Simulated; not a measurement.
## Single-point calculation, with input and output: C₂H₆FInO

C₂H₆FInO, multiplicity 3, computed with UKS rPW86-PBE-d3bj/def2-TZVPP.

Some settings of this run were made unusual or wrong on purpose. The geometry comes from this level: PBE0-D4/def2-TZVP.

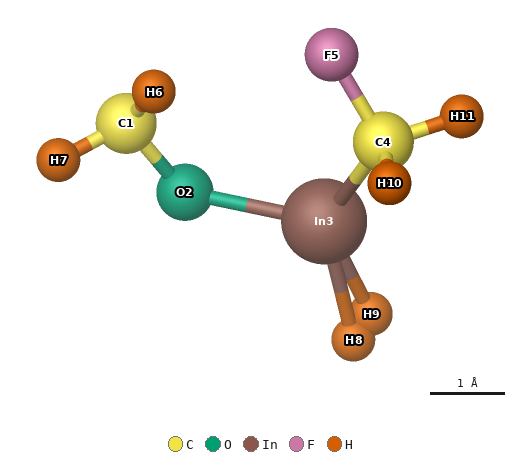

*The structure as given in the input (ball-and-stick view, seen at a tilt; atoms are numbered from 1 in the order of the input). Sticks mark near contacts.*

Bond lengths as drawn: C–F 1.43 Å, C–H 1.03 to 1.14 Å, C–In 2.12 Å, C–O 1.40 Å, H–H 0.42 Å, H–In 1.76 to 1.96 Å and In–O 2.00 Å.

## What the run reported

- outcome: converged
- total energy: −12121.6312 eV
- mean-field energy: −12121.4407 eV
- dispersion energy: −0.1905 eV
- ⟨S²⟩: 2.005
- SCF solution under orbital rotations: stable
- hardware: 4 threads of INTEL XEON PLATINUM @ 2.10GHz, 23 GiB of memory available, shared host
- wall time: 7.5 s (CPU time 26 s)
- peak memory: 0.57 GiB

The input was spoiled on purpose: two atoms are placed far too close. The program still converged, but the numbers can't be taken as results for the intended system.

## The input
```yaml
crystal:
  periodic: [false, false, false]
  atoms:
    - {symbol: C, position_ang: [-0.426685, 1.241342, 1.470986]}
    - {symbol: O, position_ang: [-0.145095, -0.118200, 1.647792]}
    - {symbol: In, position_ang: [0.283475, -1.402645, 0.174326]}
    - {symbol: C, position_ang: [0.340255, -0.590186, -1.783348]}
    - {symbol: F, position_ang: [-0.350144, 0.648826, -1.925558]}
    - {symbol: H, position_ang: [-0.290960, 1.633222, 0.532916]}
    - {symbol: H, position_ang: [0.214786, 1.793002, 2.157498]}
    - {symbol: H, position_ang: [0.899781, -3.006972, 1.124980]}
    - {symbol: H, position_ang: [0.599781, -3.006972, 0.824980]}
    - {symbol: H, position_ang: [1.336620, -0.436361, -2.178374]}
    - {symbol: H, position_ang: [-0.144494, -1.273295, -2.561664]}
basis:
  gaussian: {orbitals: def2-TZVPP}
magnetization: {spin_polarized: true, initial_magnetization: 2}
hamiltonian: {xc: {name: rPW86-PBE}, dispersion: d3bj}
scf: {lower_state_search: light}
```

Launch command:
```bash
dft run in.yaml --threads 4 --pin off --events-out ev --progress --plain --max-ram 10444MiB
```

## Output
```
Functional definition: rPW86-PBE
  name "rPW86-PBE"
  cite "Murray, Lee & Langreth, J. Chem. Theory Comput. 5, 2754 (2009) doi:10.1021/ct900365q"
  cite "Perdew, Burke & Ernzerhof, Phys. Rev. Lett. 77, 3865 (1996) doi:10.1103/PhysRevLett.77.3865"
  parent pbe
  exchange = rpw86_x
  correlation = pbe_c
1409 factors; their error is unknown
mean field evaluation 1: about -12105.9958 eV, gradient 5.9e1 eV
mean field evaluation 2: about -11977.5750 eV, gradient 1.5e2 eV
mean field evaluation 4: about -12119.8775 eV, gradient 1.9e1 eV
mean field evaluation 8: about -12121.4573 eV, gradient 7.2e-1 eV
mean field evaluation 16: about -12121.4406 eV, gradient 6.5e-4 eV
mean field -12121.44057777 eV, -445.4547250255 hartree, gradient 7.2e-5 eV, S^2 2.005196; 2 other end points of the search recorded, 0 dependent functions left out
reference -12121.44072791 eV, -445.4547305431 hartree; 29, 27 occupied and 229, 231 virtual orbitals, 1409 factors
Total energy: -12121.63120208 eV, -445.4617303396 hartree
```

Hardware: 4 threads of Intel Xeon Platinum 8581C. The machine was shared, and the program was a development build.
